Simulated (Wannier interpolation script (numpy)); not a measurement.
# AlFe₃: anomalous Hall effect against filling

AlFe₃ in the cubic space group Fm3̄m, with a = 5.774 Å. The ferromagnetic state has a spin moment of 6.46 μB a primitive cell. The run is a PBE calculation with spin–orbit coupling in the unnamed code; Wannier functions (4 × 4 × 4 k-points) carry it to the 64 × 64 × 64 points of the sum, with Fermi occupations at 300 K. Moments lie along a body diagonal of the cube. Positive values count along the magnetisation (the majority spins point the other way).

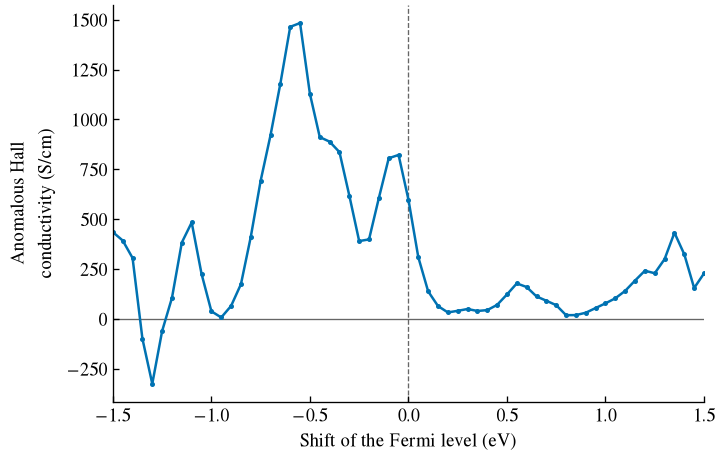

**What anomalous Hall conductivity does the plot give for the neutral crystal?** 598 S/cm.

**Does the sign change within the plot, and where?** Yes, at about −1.35 and −1.25 eV.

**Would a small change of filling matter?** Yes: within ±0.1 eV the value runs from 138 to 822 S/cm.

Quantum ESPRESSO, with its own potentials, gives 544 S/cm for the same cell, so the digits say more than the method can. Small kinks in the curve can come from the finite mesh. The shift moves the filling alone; the bands stay those of the pure crystal. This is the intrinsic part alone; skew scattering and side jump are left out.

Measured cost: 5.8 min on 8 threads of Arm Neoverse N1, shared host (Wannier interpolation script, sums over meshes up to 64×64×64, PBE, spin-orbit, AlFe3, 4 atoms, k-mesh 4×4×4, cutoff 980 eV). The earlier runs whose files it reads are not counted.
